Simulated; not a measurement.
# La8Al12Ge5: geometry relaxation (part 1 of 3)

The run: geometry relaxation of La8Al12Ge5 (defect cell, 25 atoms in the cell). Method and program: DFT PBE, scalar-relativistic, plane waves, PAW, no spin polarisation.

The structure derives from a Materials Project entry. It belongs to a series of runs on one base structure; here: Ge_i, charge +0, atoms relaxed at the host's cell. Figures and captions count atoms from 1; the log counts them from 0 in places.

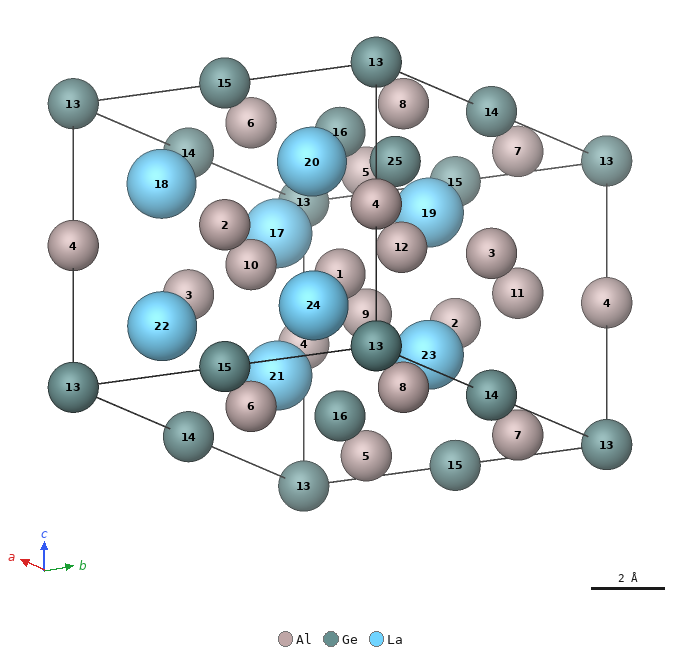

Figure 1. The structure as given in the input (spheres-only view of the cell of the calculation, seen at an oblique angle; atoms are numbered from 1 in the order of the input). An atom can appear more than once, as a periodic image.

Input:
```yaml
crystal:
  lattice:
    - [4.3932332839, -7.6093032572, 0.0]
    - [-8.7864665678, 0.0, 0.0]
    - [0.0, 0.0, -8.8467386212]
  atoms:
    - { symbol: Al, position: [0.5, 0.5, 0.5] }
    - { symbol: Al, position: [1.0, 0.5, 0.5] }
    - { symbol: Al, position: [0.5, 1.0, 0.5] }
    - { symbol: Al, position: [1.0, 1.0, 0.5] }
    - { symbol: Al, position: [0.1666666667, 0.3333333333, 0.0] }
    - { symbol: Al, position: [0.6666666667, 0.3333333333, 0.0] }
    - { symbol: Al, position: [0.1666666667, 0.8333333333, 0.0] }
    - { symbol: Al, position: [0.6654286147, 0.8353119841, -0.0056393444] }
    - { symbol: Al, position: [0.1666666667, 0.3333333333, 0.5] }
    - { symbol: Al, position: [0.6666666667, 0.3333333333, 0.5] }
    - { symbol: Al, position: [0.1666666667, 0.8333333333, 0.5] }
    - { symbol: Al, position: [0.6539897303, 0.8206507817, 0.4940229388] }
    - { symbol: Ge, position: [0.0, 0.0, 0.0] }
    - { symbol: Ge, position: [0.5, 0.0, 0.0] }
    - { symbol: Ge, position: [0.0, 0.5, 0.0] }
    - { symbol: Ge, position: [0.5, 0.5, 0.0] }
    - { symbol: La, position: [0.3333333333, 0.1666666667, 0.7507170425] }
    - { symbol: La, position: [0.831659274, 0.1633898245, 0.7522769761] }
    - { symbol: La, position: [0.3333333333, 0.6666666667, 0.7507170425] }
    - { symbol: La, position: [0.8433745394, 0.6686286654, 0.7524259213] }
    - { symbol: La, position: [0.3333333333, 0.1666666667, 0.2492829575] }
    - { symbol: La, position: [0.8333333333, 0.1666666667, 0.2492829575] }
    - { symbol: La, position: [0.3333333333, 0.6666666667, 0.2492829575] }
    - { symbol: La, position: [0.8333333333, 0.6666666667, 0.2492829575] }
    - { symbol: Ge, position: [0.7506484068, 0.872857672, 0.7557296181] }
basis:
  ecutwfc: 420
  xc_grid: 2
kpoints:
  mp_grid: { grid: [3, 3, 3], shift: [0.0, 0.0, 0.0] }
hamiltonian:
  xc: pbe
scf:
  occupations: { method: gaussian, width: 0.05 }
output:
  forces: true
  stress: false
  eigenvalues: true
  write_density: true
  write_potential: true
  elf: true
  volumetric_format: npy
relax:
  adjacent_minimum: "off"
  f_tol: 0.03
  max_steps: 40
```

Launched with:
```bash
dft run input.yaml --threads 8 --pin off --max-ram 14336MiB --backend cpu --events-out ev --progress --plain --runs-dir out
```

The program's output:
```
Engine: dft, aarch64-unknown-linux-gnu
Pseudopotentials: kind: paw
Pseudopotential: Al, paw, valence charge 3, recommended cutoff 420 eV (normal), Al.paw
Pseudopotential: Ge, paw, valence charge 14, recommended cutoff 420 eV (normal), Ge.paw
Pseudopotential: La, paw, valence charge 11, recommended cutoff 420 eV (normal), La.paw
Functional definition: PBE
  parameter kappa = 0.804
  parameter beta = 0.06672455060314922
  exchange = pbe_x(kappa = kappa, mu = beta*pi^2/3)
  correlation = pbe_c(beta = beta)
Crystal: 25 atoms, lattice volume = 591.483 Å³
Basis set: ecut = 420 eV, 11531 PW (Γ), exchange–correlation on 120×120×120 points (8 copies of the dense FFT grid, shifted against one another)
Bands: 122, of which v1, the nominal top of the filled ones, is band 97 counted from 1 (96 counted from 0)
Symmetry: 1 space group operations
Space group: P1 (ITA 1), of the structure as read, at distance tolerance 8.4e-5 Å
k-points: 14 of 27 (time reversal used)
Non-local potential: Al, projectors of the file, l = 0: 2, l = 1: 2, l = 2: 1
Non-local potential: Ge, projectors of the file, l = 0: 2, l = 1: 2, l = 2: 3, l = 3: 1
Non-local potential: La, projectors of the file, l = 0: 3, l = 1: 2, l = 2: 2, l = 3: 3
PAW form: soft (Blöchl's): semilocal exchange-correlation on the pseudo side does not see the compensation charge
PAW one-centre angular grid: Al, 110 points (default); XC on 64 Gauss nodes
PAW one-centre angular grid: Ge, 590 points (default); XC on 64 Gauss nodes
PAW one-centre angular grid: La, 590 points (default); XC on 64 Gauss nodes
Initial density: superposition of atomic densities (neutral atoms: chi_scale 0, normalization atom), corrected by the library's trained network
Initial wavefunctions: pseudopotential atomic-orbital guess
Functional: x = pbe(κ = 0.804, μ = 0.2195149727645171), c = pbe(β = 0.06672455060314922)
SCF iter   1: F=—  HF=-77934.355793 eV  |F-HF|=—  |Δ(HF+E_count)|=         —  Δρ=3.49e-3  dr2=3.15e-1  ethr=1.77e-3  ⟨swp⟩=9.1  Hψ=9258  notcnv=0
preconditioner: auto → Kerker (q_TF=auto, 2.266 Å⁻¹)  [metal: Δε(μ)=0.012 eV  Ē_g=9.631 eV  σ=0.050 eV  W_gap=0.14  n_scr=108 (ndim 8)  ℏωp=17.3 eV  f_vac=0.000  D(μ)=11.02/eV (n_scr^D=70)]
SCF iter   2: F=—  HF=-77934.330052 eV  |F-HF|=—  |Δ(HF+E_count)|=   2.57e-2  Δρ=2.07e-3  dr2=9.03e-2  ethr=1.62e-4  ⟨swp⟩=2.5  Hψ=2090  notcnv=0  defer=241
SCF iter   3: F=—  HF=-77934.319322 eV  |F-HF|=—  |Δ(HF+E_count)|=   1.07e-2  Δρ=7.01e-4  dr2=7.09e-3  ethr=4.65e-5  ⟨swp⟩=2.1  Hψ=2820  notcnv=0  defer=241
SCF iter   4: F=—  HF=-77934.317038 eV  |F-HF|=—  |Δ(HF+E_count)|=   2.28e-3  Δρ=2.65e-4  dr2=7.67e-4  ethr=3.66e-6  ⟨swp⟩=3.0  Hψ=2933  notcnv=0  defer=244
SCF iter   5: F=—  HF=-77934.316839 eV  |F-HF|=—  |Δ(HF+E_count)|=   1.98e-4  Δρ=1.02e-4  dr2=8.97e-5  ethr=3.95e-7  ⟨swp⟩=3.0  Hψ=2908  notcnv=0  defer=244
SCF iter   6: F=-77934.316818 eV  HF=-77934.316825 eV  |F-HF|=7.19e-6  |Δ(HF+E_count)|=   1.45e-5  Δρ=3.10e-5  dr2=7.08e-6  ethr=1.16e-8  ⟨swp⟩=29.8  Hψ=21411  notcnv=0
SCF 1 converged in 6 iterations: F = -77934.316818 eV  dr2 = 7.08e-6
  greatest PAW one-centre occupation: 0.999 electrons in one spin orbital (limit 2), on the Ge atom at site 24 (counted from 0), in its partial waves of l = 2
relax step   1: F+E_penalty+E_count = -77934.31681770 eV  Δ(F+E_penalty+E_count) = +0.000e0 eV  max|allowed force component| = 8.515e0 eV/Å  Δτ_max = 0.0000 Å  (6 SCF iters, dr2 threshold 2.25e-5 eV, accepted)
Initial density: handed on by an earlier stage of this run
Initial wavefunctions: those handed on with the density
iter 1 solved again at ethr=1.11e-3 eV; its pass at ethr=3.10e-3 eV (dr2=2.15e0 eV) is discarded
SCF iter   1: F=—  HF=-77937.328992 eV  |F-HF|=—  |Δ(HF+E_count)|=         —  Δρ=8.57e-3  dr2=2.19e0  ethr=1.11e-3  ⟨swp⟩=1.0  Hψ=6837  notcnv=0  defer=145
preconditioner: auto → Kerker (q_TF=auto, 2.266 Å⁻¹)  [metal: Δε(μ)=0.037 eV  Ē_g=9.616 eV  σ=0.050 eV  W_gap=0.35  n_scr=108 (ndim 8)  ℏωp=17.3 eV  f_vac=0.000  D(μ)=9.34/eV (n_scr^D=58)]
SCF iter   2: F=—  HF=-77937.088362 eV  |F-HF|=—  |Δ(HF+E_count)|=   2.41e-1  Δρ=3.82e-3  dr2=4.76e-1  ethr=1.11e-3  ⟨swp⟩=2.5  Hψ=1669  notcnv=0  defer=145
SCF iter   3: F=—  HF=-77937.021722 eV  |F-HF|=—  |Δ(HF+E_count)|=   6.66e-2  Δρ=1.30e-3  dr2=5.40e-2  ethr=2.45e-4  ⟨swp⟩=3.0  Hψ=2851  notcnv=0  defer=249
SCF iter   4: F=—  HF=-77937.011929 eV  |F-HF|=—  |Δ(HF+E_count)|=   9.79e-3  Δρ=5.13e-4  dr2=3.52e-3  ethr=2.78e-5  ⟨swp⟩=2.0  Hψ=2920  notcnv=0  defer=251
SCF iter   5: F=—  HF=-77937.010770 eV  |F-HF|=—  |Δ(HF+E_count)|=   1.16e-3  Δρ=2.40e-4  dr2=6.41e-4  ethr=1.81e-6  ⟨swp⟩=2.9  Hψ=2886  notcnv=0  defer=251
SCF iter   6: F=—  HF=-77937.010662 eV  |F-HF|=—  |Δ(HF+E_count)|=   1.08e-4  Δρ=5.91e-5  dr2=3.23e-5  ethr=3.31e-7  ⟨swp⟩=2.1  Hψ=2713  notcnv=0  defer=251
SCF iter   7: F=-77937.010659 eV  HF=-77937.010662 eV  |F-HF|=3.07e-6  |Δ(HF+E_count)|=   1.36e-7  Δρ=1.57e-5  dr2=3.24e-6  ethr=1.66e-8  ⟨swp⟩=28.9  Hψ=20723  notcnv=0
SCF 2 converged in 7 iterations: F = -77937.010659 eV  dr2 = 3.24e-6
[... from here on the iterations of each SCF are left out, up to the last one ...]
relax step   2: F+E_penalty+E_count = -77937.01065873 eV  Δ(F+E_penalty+E_count) = -2.694e0 eV  max|allowed force component| = 3.337e0 eV/Å  Δτ_max = 0.1949 Å  (7 SCF iters, dr2 threshold 1.00e-4 eV, accepted)
preconditioner: auto → Kerker (q_TF=auto, 2.266 Å⁻¹)  [metal: Δε(μ)=0.025 eV  Ē_g=9.610 eV  σ=0.050 eV  W_gap=0.27  n_scr=108 (ndim 8)  ℏωp=17.3 eV  f_vac=0.000  D(μ)=9.07/eV (n_scr^D=58)]
SCF 3 converged in 7 iterations: F = -77938.187250 eV  dr2 = 4.10e-6
relax step   3: F+E_penalty+E_count = -77938.18725002 eV  Δ(F+E_penalty+E_count) = -1.177e0 eV  max|allowed force component| = 8.495e-1 eV/Å  Δτ_max = 0.1965 Å  (7 SCF iters, dr2 threshold 1.00e-4 eV, accepted)
preconditioner: auto → Kerker (q_TF=auto, 2.266 Å⁻¹)  [metal: Δε(μ)=0.011 eV  Ē_g=9.610 eV  σ=0.050 eV  W_gap=0.12  n_scr=108 (ndim 8)  ℏωp=17.3 eV  f_vac=0.000  D(μ)=10.05/eV (n_scr^D=58)]
SCF 4 converged in 6 iterations: F = -77938.465158 eV  dr2 = 1.92e-5
relax step   4: F+E_penalty+E_count = -77938.46515827 eV  Δ(F+E_penalty+E_count) = -2.779e-1 eV  max|allowed force component| = 5.585e-1 eV/Å  Δτ_max = 0.2000 Å  (6 SCF iters, dr2 threshold 4.68e-5 eV, accepted)
preconditioner: auto → Kerker (q_TF=auto, 2.266 Å⁻¹)  [metal: Δε(μ)=0.049 eV  Ē_g=9.622 eV  σ=0.050 eV  W_gap=0.49  n_scr=108 (ndim 8)  ℏωp=17.3 eV  f_vac=0.000  D(μ)=5.91/eV (n_scr^D=20)]
SCF 5 converged in 6 iterations: F = -77938.668098 eV  dr2 = 5.91e-6
relax step   5: F+E_penalty+E_count = -77938.66809787 eV  Δ(F+E_penalty+E_count) = -2.029e-1 eV  max|allowed force component| = 2.527e-1 eV/Å  Δτ_max = 0.1947 Å  (6 SCF iters, dr2 threshold 2.02e-5 eV, accepted)
preconditioner: auto → Resta (q_TF=auto, 2.266 Å⁻¹)  ε∞=4.2  [insulator: Δε(μ)=0.085 eV  Ē_g=9.629 eV  σ=0.050 eV  W_gap=0.75  n_scr=108 (ndim 8)  ℏωp=17.3 eV  f_vac=0.000  D(μ)=3.64/eV (n_scr^D=8)  ε∞_Penn≈4.2]
SCF 6 converged in 7 iterations: F = -77938.812971 eV  dr2 = 1.85e-6
relax step   6: F+E_penalty+E_count = -77938.81297116 eV  Δ(F+E_penalty+E_count) = -1.449e-1 eV  max|allowed force component| = 3.345e-1 eV/Å  Δτ_max = 0.2000 Å  (7 SCF iters, dr2 threshold 1.31e-5 eV, accepted)
preconditioner: auto → Kerker (q_TF=auto, 2.266 Å⁻¹)  [metal: Δε(μ)=0.026 eV  Ē_g=9.627 eV  σ=0.050 eV  W_gap=0.28  n_scr=108 (ndim 8)  ℏωp=17.3 eV  f_vac=0.000  D(μ)=6.87/eV (n_scr^D=28)]
preconditioner: auto → Resta (q_TF=auto, 2.266 Å⁻¹)  ε∞=4.2  [insulator: Δε(μ)=0.055 eV  Ē_g=9.626 eV  σ=0.050 eV  W_gap=0.56  n_scr=108 (ndim 8)  ℏωp=17.3 eV  f_vac=0.000  D(μ)=6.54/eV (n_scr^D=20)  ε∞_Penn≈4.2]
SCF 7 converged in 6 iterations: F = -77938.882863 eV  dr2 = 1.85e-5
relax step   7: F+E_penalty+E_count = -77938.88286308 eV  Δ(F+E_penalty+E_count) = -6.989e-2 eV  max|allowed force component| = 1.059e-1 eV/Å  Δτ_max = 0.2000 Å  (6 SCF iters, dr2 threshold 2.29e-5 eV, accepted)
preconditioner: auto → Kerker (q_TF=auto, 2.266 Å⁻¹)  [metal: Δε(μ)=0.017 eV  Ē_g=9.626 eV  σ=0.050 eV  W_gap=0.18  n_scr=108 (ndim 8)  ℏωp=17.3 eV  f_vac=0.000  D(μ)=9.30/eV (n_scr^D=58)]
SCF 8 converged in 7 iterations: F = -77938.896263 eV  dr2 = 1.77e-7
  Residual-converged pass: ⟨swp⟩=1.0  Hψ=1764  notcnv=0  max |occ|·‖R‖ = 6.9e-9 eV (tolerance 1.0e-8 eV)  dr2=1.77e-7  dr2_onsite=7.96e-9  max |Δocc| = 4.6e-11
relax step   8: F+E_penalty+E_count = -77938.89626341 eV  Δ(F+E_penalty+E_count) = -1.340e-2 eV  max|allowed force component| = 7.030e-2 eV/Å  Δτ_max = 0.0863 Å  (7 SCF iters, dr2 threshold 1.12e-6 eV, accepted)
preconditioner: auto → Kerker (q_TF=auto, 2.266 Å⁻¹)  [metal: Δε(μ)=0.021 eV  Ē_g=9.619 eV  σ=0.050 eV  W_gap=0.23  n_scr=108 (ndim 8)  ℏωp=17.3 eV  f_vac=0.000  D(μ)=13.82/eV (n_scr^D=82)]
SCF 9 converged in 9 iterations: F = -77938.905323 eV  dr2 = 2.37e-8
relax step   9: F+E_penalty+E_count = -77938.90532306 eV  Δ(F+E_penalty+E_count) = -9.060e-3 eV  max|allowed force component| = 1.584e-1 eV/Å  Δτ_max = 0.1955 Å  (9 SCF iters, accepted)
preconditioner: auto → Kerker (q_TF=auto, 2.266 Å⁻¹)  [metal: Δε(μ)=0.045 eV  Ē_g=9.607 eV  σ=0.050 eV  W_gap=0.42  n_scr=108 (ndim 8)  ℏωp=17.3 eV  f_vac=0.000  D(μ)=14.68/eV (n_scr^D=82)]
SCF 10 converged in 6 iterations: F = -77938.918320 eV  dr2 = 8.74e-7
relax step  10: F+E_penalty+E_count = -77938.91831957 eV  Δ(F+E_penalty+E_count) = -1.300e-2 eV  max|allowed force component| = 5.244e-2 eV/Å  Δτ_max = 0.0701 Å  (6 SCF iters, dr2 threshold 1.11e-5 eV, accepted)
preconditioner: auto → Kerker (q_TF=auto, 2.266 Å⁻¹)  [metal: Δε(μ)=0.046 eV  Ē_g=9.618 eV  σ=0.050 eV  W_gap=0.47  n_scr=108 (ndim 8)  ℏωp=17.3 eV  f_vac=0.000  D(μ)=10.74/eV (n_scr^D=70)]
SCF 11 converged in 8 iterations: F = -77938.931487 eV  dr2 = 1.21e-8
relax step  11: F+E_penalty+E_count = -77938.93148709 eV  Δ(F+E_penalty+E_count) = -1.317e-2 eV  max|allowed force component| = 3.822e-2 eV/Å  Δτ_max = 0.0658 Å  (8 SCF iters, accepted)
preconditioner: auto → Resta (q_TF=auto, 2.266 Å⁻¹)  ε∞=4.2  [insulator: Δε(μ)=0.083 eV  Ē_g=9.634 eV  σ=0.050 eV  W_gap=0.64  n_scr=108 (ndim 8)  ℏωp=17.3 eV  f_vac=0.000  D(μ)=6.31/eV (n_scr^D=20)  ε∞_Penn≈4.2]
SCF 12 converged in 9 iterations: F = -77938.914181 eV  dr2 = 1.77e-8
relax step  12: F+E_penalty+E_count = -77938.91418108 eV  Δ(F+E_penalty+E_count) = +1.731e-2 eV  max|allowed force component| = 1.256e-1 eV/Å  Δτ_max = 0.0956 Å  (9 SCF iters, rejected (line search))
SCF iter   1: F=—  HF=-77938.957364 eV  |F-HF|=—  |Δ(HF+E_count)|=         —  Δρ=2.76e-3  dr2=1.39e-1  ethr=7.24e-4  ⟨swp⟩=4.2  Hψ=3095  notcnv=0  defer=236
preconditioner: auto → Kerker (q_TF=auto, 2.266 Å⁻¹)  [metal: Δε(μ)=0.050 eV  Ē_g=9.629 eV  σ=0.050 eV  W_gap=0.47  n_scr=108 (ndim 8)  ℏωp=17.3 eV  f_vac=0.000  D(μ)=9.39/eV (n_scr^D=58)]
SCF iter   2: F=—  HF=-77938.941737 eV  |F-HF|=—  |Δ(HF+E_count)|=   1.56e-2  Δρ=1.55e-3  dr2=4.98e-2  ethr=7.17e-5  ⟨swp⟩=2.6  Hψ=2075  notcnv=0  defer=236
SCF iter   3: F=—  HF=-77938.934518 eV  |F-HF|=—  |Δ(HF+E_count)|=   7.22e-3  Δρ=2.34e-4  dr2=4.63e-4  ethr=2.57e-5  ⟨swp⟩=2.0  Hψ=2776  notcnv=0  defer=236
SCF iter   4: F=—  HF=-77938.934494 eV  |F-HF|=—  |Δ(HF+E_count)|=   2.45e-5  Δρ=1.08e-4  dr2=1.22e-4  ethr=2.39e-7  ⟨swp⟩=2.0  Hψ=2740  notcnv=0  defer=236
SCF iter   5: F=—  HF=-77938.934450 eV  |F-HF|=—  |Δ(HF+E_count)|=   4.44e-5  Δρ=4.26e-5  dr2=2.20e-5  ethr=6.30e-8  ⟨swp⟩=2.1  Hψ=2716  notcnv=0  defer=236
SCF iter   6: F=—  HF=-77938.934384 eV  |F-HF|=—  |Δ(HF+E_count)|=   6.55e-5  Δρ=1.36e-5  dr2=2.41e-6  ethr=1.13e-8  ⟨swp⟩=3.0  Hψ=3002  notcnv=0  defer=236
SCF iter   7: F=—  HF=-77938.934384 eV  |F-HF|=—  |Δ(HF+E_count)|=   7.99e-8  Δρ=4.58e-6  dr2=1.92e-7  ethr=1.24e-9  ⟨swp⟩=2.5  Hψ=2730  notcnv=0  defer=236
SCF iter   8: F=-77938.934384 eV  HF=-77938.934384 eV  |F-HF|=1.01e-7  |Δ(HF+E_count)|=   1.71e-8  Δρ=2.57e-6  dr2=3.29e-8  ethr=5.15e-11  ⟨swp⟩=22.0  Hψ=14775  notcnv=0
SCF 13 converged in 8 iterations: F = -77938.934384 eV  dr2 = 3.29e-8
relax step  13: F+E_penalty+E_count = -77938.93438394 eV  Δ(F+E_penalty+E_count) = -2.897e-3 eV  max|allowed force component| = 1.188e-2 eV/Å  Δτ_max = 0.0321 Å  (8 SCF iters, accepted)
```

The PBE relaxation behind this (25 atoms in its input) needed 5.4 min on 8 threads of Arm Neoverse V2, with a peak memory of 3.2 GiB. The machine was shared, and the program was a development build.
